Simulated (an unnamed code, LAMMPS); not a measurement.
# An extra electron or hole in amorphous 29Ga2O3-71GeO2 (mol %) (86 atoms)

Does an extra electron or hole in amorphous 29Ga2O3-71GeO2 (mol %) (86 atoms) stay spread out, or do the atoms trap it?

Program: the unnamed code. Level of theory: Kohn-Sham DFT, RPBE, PAW (set soft_2), plane waves. Results are calculated unless marked as measured.

## Step 1: The structure

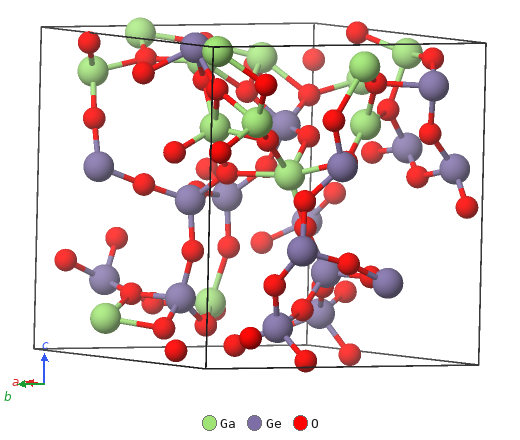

The cell as given, from a free direction (gallium green, germanium purple, oxygen red). Bonds to atoms that aren't drawn are left out. Some periodic images of atoms are drawn too.

The cell holds 86 atoms: 14 Ga, 17 Ge and 55 O. Its edges and angles: a = 11.142 Å, b = 11.142 Å, c = 11.142 Å, α = 90.0°, β = 90.0°, γ = 90.0°. 86 atoms (14 Fe, 17 Ge, 55 O) placed at random at 3.54 g/cm³, melted at 5000 K for 10 ps at fixed volume with the Morse and Coulomb pair potential with partial charges (Pedone, Malavasi, Menziani, Cormack and Segre, J. Phys. Chem. B 110, 11780 (2006)). Quenched from 5000 K to 300 K at 100 K/ps and fixed volume, held 5 ps, then minimised at fixed cell. Then Fe was replaced by Ga and the cell scaled by 1.006 (the potential has no terms for the new elements, so the cell is a start for a DFT relaxation).

Limits known from the start: The quench rate of 100 K/ps is orders of magnitude faster than experiment, which tends to freeze in extra defects. The network of bonds at the start is that of the classical potential that made the cell, and needn't be the one that DFT or experiment would give. Sampling is at Γ alone, for a cell whose shortest periodic width is 11 Å.

## Step 2: Single point at the start

A single point comes first, to see the forces before anything moves.

File input.yaml:

```yaml
crystal:
  lattice:
    - [11.14215, 0.0, 0.0]
    - [0.0, 11.14215, 0.0]
    - [0.0, 0.0, 11.14215]
  atoms:
    - { symbol: Ga, position: [0.95911, 0.6622, 0.97939] }
    - { symbol: Ga, position: [0.66891, 0.9487, 0.11496] }
    - { symbol: Ga, position: [0.77538, 0.33057, 0.91073] }
    - { symbol: Ga, position: [0.42436, 0.7178, 0.7196] }
    - { symbol: Ga, position: [0.82181, 0.46937, 0.14733] }
    - { symbol: Ga, position: [0.12692, 0.90312, 0.97681] }
    - { symbol: Ga, position: [0.26574, 0.26676, 0.7335] }
    - { symbol: Ga, position: [0.16583, 0.72768, 0.75189] }
    - { symbol: Ga, position: [0.35924, 0.06074, 0.94636] }
    - { symbol: Ga, position: [0.8476, 0.90298, 0.87132] }
    - { symbol: Ga, position: [0.67918, 0.60984, 0.90918] }
    - { symbol: Ga, position: [0.61918, 0.06061, 0.84974] }
    - { symbol: Ga, position: [0.34974, 0.48794, 0.57419] }
    - { symbol: Ga, position: [0.03536, 0.42061, 0.92922] }
    - { symbol: Ge, position: [0.69312, 0.97162, 0.58495] }
    - { symbol: Ge, position: [0.57785, 0.22233, 0.12664] }
    - { symbol: Ge, position: [0.41812, 0.80132, 0.96952] }
    - { symbol: Ge, position: [0.61057, 0.68594, 0.48301] }
    - { symbol: Ge, position: [0.40926, 0.02134, 0.64907] }
    - { symbol: Ge, position: [0.91242, 0.80229, 0.21794] }
    - { symbol: Ge, position: [0.33554, 0.35451, 0.27057] }
    - { symbol: Ge, position: [0.03998, 0.31454, 0.25529] }
    - { symbol: Ge, position: [0.06316, 0.47606, 0.61741] }
    - { symbol: Ge, position: [0.13416, 0.01931, 0.60073] }
    - { symbol: Ge, position: [0.62389, 0.70467, 0.17778] }
    - { symbol: Ge, position: [0.05646, 0.15258, 0.86482] }
    - { symbol: Ge, position: [0.23855, 0.58934, 0.10864] }
    - { symbol: Ge, position: [0.9138, 0.06368, 0.38899] }
    - { symbol: Ge, position: [0.07378, 0.60928, 0.35642] }
    - { symbol: Ge, position: [0.59811, 0.35091, 0.71128] }
    - { symbol: Ge, position: [0.78389, 0.44143, 0.48114] }
    - { symbol: O, position: [0.97749, 0.01256, 0.88775] }
    - { symbol: O, position: [0.49114, 0.9433, 0.88802] }
    - { symbol: O, position: [0.67959, 0.36504, 0.57759] }
    - { symbol: O, position: [0.13765, 0.87882, 0.6624] }
    - { symbol: O, position: [0.78486, 0.43052, 0.32284] }
    - { symbol: O, position: [0.28316, 0.06098, 0.56737] }
    - { symbol: O, position: [0.7481, 0.95762, 0.73119] }
    - { symbol: O, position: [0.97997, 0.35319, 0.11512] }
    - { symbol: O, position: [0.97093, 0.72433, 0.34254] }
    - { symbol: O, position: [0.72941, 0.99416, 0.96855] }
    - { symbol: O, position: [0.50164, 0.15596, 0.00284] }
    - { symbol: O, position: [0.65312, 0.82982, 0.53026] }
    - { symbol: O, position: [0.18118, 0.07933, 0.94128] }
    - { symbol: O, position: [0.65604, 0.22972, 0.80075] }
    - { symbol: O, position: [0.69504, 0.31197, 0.06632] }
    - { symbol: O, position: [0.54592, 0.81197, 0.0897] }
    - { symbol: O, position: [0.72978, 0.58799, 0.49999] }
    - { symbol: O, position: [0.66211, 0.58518, 0.08917] }
    - { symbol: O, position: [0.15632, 0.30153, 0.86994] }
    - { symbol: O, position: [0.44201, 0.363, 0.6872] }
    - { symbol: O, position: [0.17761, 0.64252, 0.24372] }
    - { symbol: O, position: [0.10596, 0.58404, 0.50878] }
    - { symbol: O, position: [0.34871, 0.67552, 0.04691] }
    - { symbol: O, position: [0.561, 0.05309, 0.62596] }
    - { symbol: O, position: [0.30453, 0.45832, 0.15768] }
    - { symbol: O, position: [0.0535, 0.76962, 0.8759] }
    - { symbol: O, position: [0.93195, 0.25714, 0.87606] }
    - { symbol: O, position: [0.10793, 0.1293, 0.71342] }
    - { symbol: O, position: [0.28602, 0.61152, 0.68714] }
    - { symbol: O, position: [0.90188, 0.63048, 0.14372] }
    - { symbol: O, position: [0.78837, 0.0439, 0.48545] }
    - { symbol: O, position: [0.8047, 0.73696, 0.91097] }
    - { symbol: O, position: [0.6556, 0.45807, 0.8143] }
    - { symbol: O, position: [0.6363, 0.09235, 0.18893] }
    - { symbol: O, position: [0.04174, 0.52488, 0.76307] }
    - { symbol: O, position: [0.90289, 0.95219, 0.28136] }
    - { symbol: O, position: [0.52785, 0.69769, 0.86242] }
    - { symbol: O, position: [0.46617, 0.284, 0.21735] }
    - { symbol: O, position: [0.95469, 0.20181, 0.32316] }
    - { symbol: O, position: [0.31151, 0.91425, 0.03586] }
    - { symbol: O, position: [0.00506, 0.83567, 0.09304] }
    - { symbol: O, position: [0.75066, 0.80516, 0.18458] }
    - { symbol: O, position: [0.19418, 0.27994, 0.26488] }
    - { symbol: O, position: [0.49682, 0.62441, 0.57232] }
    - { symbol: O, position: [0.18987, 0.38144, 0.62333] }
    - { symbol: O, position: [0.58475, 0.68804, 0.32619] }
    - { symbol: O, position: [0.86046, 0.4881, 0.95236] }
    - { symbol: O, position: [0.04016, 0.46007, 0.31692] }
    - { symbol: O, position: [0.35231, 0.42405, 0.41032] }
    - { symbol: O, position: [0.37056, 0.11917, 0.77108] }
    - { symbol: O, position: [0.41711, 0.8694, 0.64518] }
    - { symbol: O, position: [0.9241, 0.42842, 0.55673] }
    - { symbol: O, position: [0.30364, 0.78972, 0.84672] }
    - { symbol: O, position: [0.11607, 0.56073, 0.01185] }
    - { symbol: O, position: [0.03219, 0.03583, 0.48801] }
kpoints:
  mp_grid: { grid: [1, 1, 1] }
hamiltonian:
  xc: rpbe
scf:
  occupations: { method: fixed }
output:
  forces: true
```

Launch:

```
dft run input.yaml --threads 4 --pin off --max-ram 8192MiB --backend cpu --events-out ev --progress --plain --runs-dir out
```

Numbers of over 12 decimals in the logs are rounded to 6 here.

The program printed:

```text
[...]
Pseudopotentials: kind: paw
Pseudopotential: Ga, paw, valence charge 13, recommended cutoff 420 eV (normal), Ga.paw
Pseudopotential: Ge, paw, valence charge 14, recommended cutoff 420 eV (normal), Ge.paw
Pseudopotential: O, paw, valence charge 6, recommended cutoff 420 eV (normal), O.paw
[...]
Crystal: 86 atoms, lattice volume = 1383.270 Å³
Basis set: ecut = 420 eV, 27081 PW (Γ), exchange–correlation on 150×150×150 points (8 copies of the dense FFT grid, shifted against one another)
Bands: 461, of which v1, the nominal top of the filled ones, is band 375 counted from 1 (374 counted from 0)
Symmetry: 1 space group operations
Space group: P1 (ITA 1), of the structure as read, at distance tolerance 1.1e-4 Å
k-points: 1
[...]
Initial density: superposition of atomic densities (neutral atoms: chi_scale 0, normalization atom), corrected by the library's trained network
Initial wavefunctions: pseudopotential atomic-orbital guess
[...]
SCF iter   1: F=—  HF=-157447.394419 eV  |F-HF|=—  |Δ(HF+E_count)|=         —  Δρ=5.59e-3  dr2=4.34e-1  ethr=1.77e-3  ⟨swp⟩=5.0  Hψ=1540  notcnv=0  defer=84
preconditioner: auto → Resta (q_TF=auto, 2.464 Å⁻¹)  ε∞=3.1  [insulator: Δε(μ)=0.879 eV  Ē_g=18.904 eV  n_scr=364 (ndim 8)  ℏωp=27.3 eV  f_vac=0.275  ε∞_Penn≈3.1  vacuum switching on, ρ_ref=2.6e-2 e/Å³]
[...]
SCF iter   9: F=—  HF=-157447.295068 eV  |F-HF|=—  |Δ(HF+E_count)|=   9.61e-7  Δρ=4.52e-6  dr2=2.54e-7  ethr=2.86e-10  ⟨swp⟩=2.0  Hψ=670  notcnv=0  defer=81
SCF iter  10: F=-157447.295068 eV  HF=-157447.295068 eV  |F-HF|=5.88e-9  |Δ(HF+E_count)|=   8.38e-8  Δρ=2.09e-6  dr2=5.06e-8  ethr=1.33e-11  ⟨swp⟩=4.0  Hψ=1378  notcnv=0
SCF 1 converged in 10 iterations: F = -157447.295068 eV  dr2 = 5.06e-8
[...]
SCF converged after 10 iterations
Free energy (F): -157447.295068 eV
Harris-Foulkes:  -157447.295068 eV  (|F-HF|=5.88e-9)
Internal energy: -157447.295068 eV  (E = F + TS)
E sigma→0 (E₀):  -157447.295068 eV
Fermi energy:    3.540031 eV
--- Per-component energies (eV) ---
[...]
Σ components = -157447.295068   (vs F -157447.295068, Δ=0.00e0)
--- Forces (eV/Å), atoms counted from 1 ---
  atom   1  Ga    -0.04913347     0.83240239     1.26522642
  atom   2  Ga    -0.44470041     0.38034355     0.06004102
  atom   3  Ga    -0.48225395    -0.16755149    -0.14217398
  atom   4  Ga    -0.21816684     0.58080507    -0.08235515
[...]
atom  86  O      0.21592133    -0.01995556    -0.45947961
  max |Σ_I F_I| component: 7.06e-5 eV/Å
```

Wall time 13 s (4 threads of Intel Xeon Platinum 8259CL at 2.50GHz (Skylake/Cascade Lake), shared host); peak memory 2 GiB.

The r.m.s. force at the start is 0.87 eV/Å.

## Step 3: Relaxation

With the cell held, the atoms are moved downhill towards a nearby minimum.

File input.yaml:

```yaml
crystal:
  lattice:
    - [11.14215, 0.0, 0.0]
    - [0.0, 11.14215, 0.0]
    - [0.0, 0.0, 11.14215]
  atoms:
    [... the 86 atom lines of step 2 ...]
kpoints:
  mp_grid: { grid: [1, 1, 1] }
hamiltonian:
  xc: rpbe
scf:
  occupations: { method: fixed }
output:
  forces: true
relax:
  f_tol: 0.05
  max_steps: 120
```

The program printed:

```text
[...]
Crystal: 86 atoms, lattice volume = 1383.270 Å³
Basis set: ecut = 420 eV, 27081 PW (Γ), exchange–correlation on 150×150×150 points (8 copies of the dense FFT grid, shifted against one another)
Bands: 461, of which v1, the nominal top of the filled ones, is band 375 counted from 1 (374 counted from 0)
Symmetry: 1 space group operations
[...]
k-points: 1
[...]
SCF iter   1: F=—  HF=-157447.394419 eV  |F-HF|=—  |Δ(HF+E_count)|=         —  Δρ=5.59e-3  dr2=4.34e-1  ethr=1.77e-3  ⟨swp⟩=5.0  Hψ=1540  notcnv=0  defer=84
[...]
SCF iter   6: F=—  HF=-157447.295042 eV  |F-HF|=—  |Δ(HF+E_count)|=   1.21e-4  Δρ=8.09e-5  dr2=7.67e-5  ethr=3.65e-8  ⟨swp⟩=2.0  Hψ=657  notcnv=0  defer=84
SCF iter   7: F=-157447.295063 eV  HF=-157447.295061 eV  |F-HF|=2.59e-6  |Δ(HF+E_count)|=   1.90e-5  Δρ=2.85e-5  dr2=9.46e-6  ethr=8.33e-9  ⟨swp⟩=4.0  Hψ=1268  notcnv=0
SCF 1 converged in 7 iterations: F = -157447.295063 eV  dr2 = 9.46e-6
[...]
relax step   1: F+E_penalty+E_count = -157447.29506318 eV  Δ(F+E_penalty+E_count) = +0.000e0 eV  max|allowed force component| = 2.535e0 eV/Å  Δτ_max = 0.0000 Å  (7 SCF iters, dr2 threshold 6.25e-5 eV, accepted)
[...]
relax step   2: F+E_penalty+E_count = -157451.34024322 eV  Δ(F+E_penalty+E_count) = -4.045e0 eV  max|allowed force component| = 1.286e0 eV/Å  Δτ_max = 0.1647 Å  (7 SCF iters, dr2 threshold 1.00e-4 eV, accepted)
[...]
relax step   3: F+E_penalty+E_count = -157453.64038742 eV  Δ(F+E_penalty+E_count) = -2.300e0 eV  max|allowed force component| = 6.205e-1 eV/Å  Δτ_max = 0.1964 Å  (8 SCF iters, dr2 threshold 1.00e-4 eV, accepted)
relax step   4: F+E_penalty+E_count = -157454.53394578 eV  Δ(F+E_penalty+E_count) = -8.936e-1 eV  max|allowed force component| = 4.124e-1 eV/Å  Δτ_max = 0.2000 Å  (8 SCF iters, dr2 threshold 8.96e-5 eV, accepted)
relax step   5: F+E_penalty+E_count = -157455.01381257 eV  Δ(F+E_penalty+E_count) = -4.799e-1 eV  max|allowed force component| = 4.694e-1 eV/Å  Δτ_max = 0.1991 Å  (8 SCF iters, dr2 threshold 3.96e-5 eV, accepted)
relax step   6: F+E_penalty+E_count = -157455.28949400 eV  Δ(F+E_penalty+E_count) = -2.757e-1 eV  max|allowed force component| = 4.253e-1 eV/Å  Δτ_max = 0.2000 Å  (8 SCF iters, dr2 threshold 9.73e-5 eV, accepted)
relax step   7: F+E_penalty+E_count = -157455.49377115 eV  Δ(F+E_penalty+E_count) = -2.043e-1 eV  max|allowed force component| = 6.202e-1 eV/Å  Δτ_max = 0.2000 Å  (7 SCF iters, dr2 threshold 1.00e-4 eV, accepted)
relax step   8: F+E_penalty+E_count = -157455.68307850 eV  Δ(F+E_penalty+E_count) = -1.893e-1 eV  max|allowed force component| = 4.684e-1 eV/Å  Δτ_max = 0.1948 Å  (7 SCF iters, dr2 threshold 1.00e-4 eV, accepted)
relax step   9: F+E_penalty+E_count = -157455.87639670 eV  Δ(F+E_penalty+E_count) = -1.933e-1 eV  max|allowed force component| = 2.746e-1 eV/Å  Δτ_max = 0.2000 Å  (7 SCF iters, dr2 threshold 1.00e-4 eV, accepted)
relax step  10: F+E_penalty+E_count = -157455.92502214 eV  Δ(F+E_penalty+E_count) = -4.863e-2 eV  max|allowed force component| = 2.495e-1 eV/Å  Δτ_max = 0.1264 Å  (7 SCF iters, dr2 threshold 2.59e-5 eV, accepted)
relax step  11: F+E_penalty+E_count = -157456.01990725 eV  Δ(F+E_penalty+E_count) = -9.489e-2 eV  max|allowed force component| = 2.145e-1 eV/Å  Δτ_max = 0.2000 Å  (7 SCF iters, dr2 threshold 2.14e-5 eV, accepted)
relax step  12: F+E_penalty+E_count = -157456.09069924 eV  Δ(F+E_penalty+E_count) = -7.079e-2 eV  max|allowed force component| = 3.008e-1 eV/Å  Δτ_max = 0.2000 Å  (7 SCF iters, dr2 threshold 3.40e-5 eV, accepted)
relax step  13: F+E_penalty+E_count = -157456.15273835 eV  Δ(F+E_penalty+E_count) = -6.204e-2 eV  max|allowed force component| = 2.923e-1 eV/Å  Δτ_max = 0.1953 Å  (7 SCF iters, dr2 threshold 6.69e-5 eV, accepted)
relax step  14: F+E_penalty+E_count = -157456.21804739 eV  Δ(F+E_penalty+E_count) = -6.531e-2 eV  max|allowed force component| = 2.934e-1 eV/Å  Δτ_max = 0.1961 Å  (7 SCF iters, dr2 threshold 8.07e-5 eV, accepted)
relax step  15: F+E_penalty+E_count = -157456.36676670 eV  Δ(F+E_penalty+E_count) = -1.487e-1 eV  max|allowed force component| = 2.725e-1 eV/Å  Δτ_max = 0.2000 Å  (8 SCF iters, dr2 threshold 8.13e-5 eV, accepted)
relax step  16: F+E_penalty+E_count = -157456.42007153 eV  Δ(F+E_penalty+E_count) = -5.330e-2 eV  max|allowed force component| = 3.340e-1 eV/Å  Δτ_max = 0.0748 Å  (7 SCF iters, dr2 threshold 6.41e-5 eV, accepted)
relax step  17: F+E_penalty+E_count = -157456.52375648 eV  Δ(F+E_penalty+E_count) = -1.037e-1 eV  max|allowed force component| = 2.112e-1 eV/Å  Δτ_max = 0.2000 Å  (7 SCF iters, dr2 threshold 9.63e-5 eV, accepted)
relax step  18: F+E_penalty+E_count = -157456.53462916 eV  Δ(F+E_penalty+E_count) = -1.087e-2 eV  max|allowed force component| = 1.653e-1 eV/Å  Δτ_max = 0.0500 Å  (6 SCF iters, dr2 threshold 1.78e-5 eV, accepted)
relax step  19: F+E_penalty+E_count = -157456.52065696 eV  Δ(F+E_penalty+E_count) = +1.397e-2 eV  max|allowed force component| = 2.079e-1 eV/Å  Δτ_max = 0.2000 Å  (8 SCF iters, dr2 threshold 1.09e-5 eV, rejected (line search))
relax step  20: F+E_penalty+E_count = -157456.54913311 eV  Δ(F+E_penalty+E_count) = -1.450e-2 eV  max|allowed force component| = 6.522e-2 eV/Å  Δτ_max = 0.0683 Å  (10 SCF iters, accepted)
relax step  21: F+E_penalty+E_count = -157456.54994661 eV  Δ(F+E_penalty+E_count) = -8.135e-4 eV  max|allowed force component| = 7.072e-2 eV/Å  Δτ_max = 0.0436 Å  (9 SCF iters, accepted)
[...]
relax step  22: F+E_penalty+E_count = -157456.55307445 eV  Δ(F+E_penalty+E_count) = -3.128e-3 eV  max|allowed force component| = 2.716e-2 eV/Å  Δτ_max = 0.0190 Å  (8 SCF iters, accepted)
SCF converged after 8 iterations
Free energy (F): -157456.553074 eV
[...]
Internal energy: -157456.553074 eV  (E = F + TS)
E sigma→0 (E₀):  -157456.553074 eV
Fermi energy:    3.018119 eV
[...]
Σ components = -157456.553074   (vs F -157456.553074, Δ=0.00e0)
--- Forces (eV/Å), atoms counted from 1 ---
  atom   1  Ga     0.00528212     0.01504986    -0.00734516
  atom   2  Ga    -0.00937849     0.02079526     0.01757257
  atom   3  Ga    -0.01205529    -0.01944649    -0.01542500
  atom   4  Ga    -0.00152316     0.00274605    -0.01332692
[...]
atom  86  O      0.00120552     0.00555454    -0.01059111
  max |Σ_I F_I| component: 8.75e-5 eV/Å
--- Relaxed structure (22 steps of the walk, 21 accepted, 0 SCFs on fresh bases) ---
  F+E_penalty+E_count = -157456.55307445 eV   max|allowed force component| = 2.716e-2 eV/Å
  atoms:
    - { symbol: Ga, position: [0.963813, 0.675258, 1.007074] }
    - { symbol: Ga, position: [0.644386, 0.956643, 0.103766] }
    - { symbol: Ga, position: [0.777428, 0.307603, 0.935711] }
    - { symbol: Ga, position: [0.439209, 0.730503, 0.701024] }
[...]
- { symbol: O, position: [0.040377, -0.027321, 0.485717] }
```

It took 3.7 min on 4 threads; peak memory 2 GiB.

The relaxation converged after 22 steps, 9.26 eV below its start, with a largest force component of 0.027 eV/Å.

(Continued in part 2 of 4.)

[Logs are printed without paths, hosts, clocks, repeated set-up lines and the standing remarks that a program may print on its own settings, such as how far it seeks lower states.]

[Hosts, paths, dates, database ids (printed as entryN), source tags and the programs' standing remarks are cut or masked in the printed files.]
